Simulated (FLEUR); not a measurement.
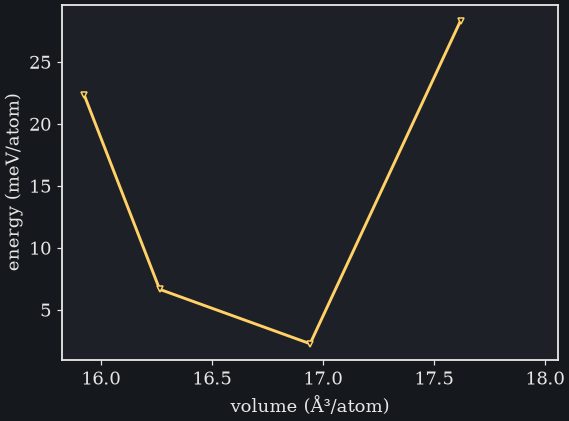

Plotted: energy against volume for Ta₃Cu, space group I4/mmm (No. 139).

The given structure:
```xyz
4
Lattice="-2.0065 2.0065 4.2082 2.0065 -2.0065 4.2082 2.0065 2.0065 -4.2082" Properties=species:S:1:pos:R:3 pbc="T T T"
Ta    0.0000    0.0000    4.2082
Ta    2.0065    0.0000    2.1041
Ta    0.0000    2.0065    2.1041
Cu    0.0000    0.0000    0.0000
```

How it was computed, with FLEUR MaX-R8.1 (later development tree): all-electron LAPW DFT, no spin polarisation; energies at scaled volumes of the given cell, shape and fractions fixed, counted from the fit's minimum, third-order Birch-Murnaghan fit. Level: r2SCAN.

| setting | value |
| --- | --- |
| k mesh | 9×9×9 |
| occupations | Fermi–Dirac |
| smearing width | 0.05 eV |
| potentials | all electron |
| program settings | basis FLAPW, kmax 4.56 1/bohr |

The point at volume 17.96 Å³/atom is left out of the plot. What does the calculation give there?

| volume (Å³/atom) | energy (meV/atom) |
| --- | --- |
| 17.96 | 51.02 |

Keep in mind: shape and atomic fractions are frozen while scaling, which makes layered, chain and framework solids too stiff.
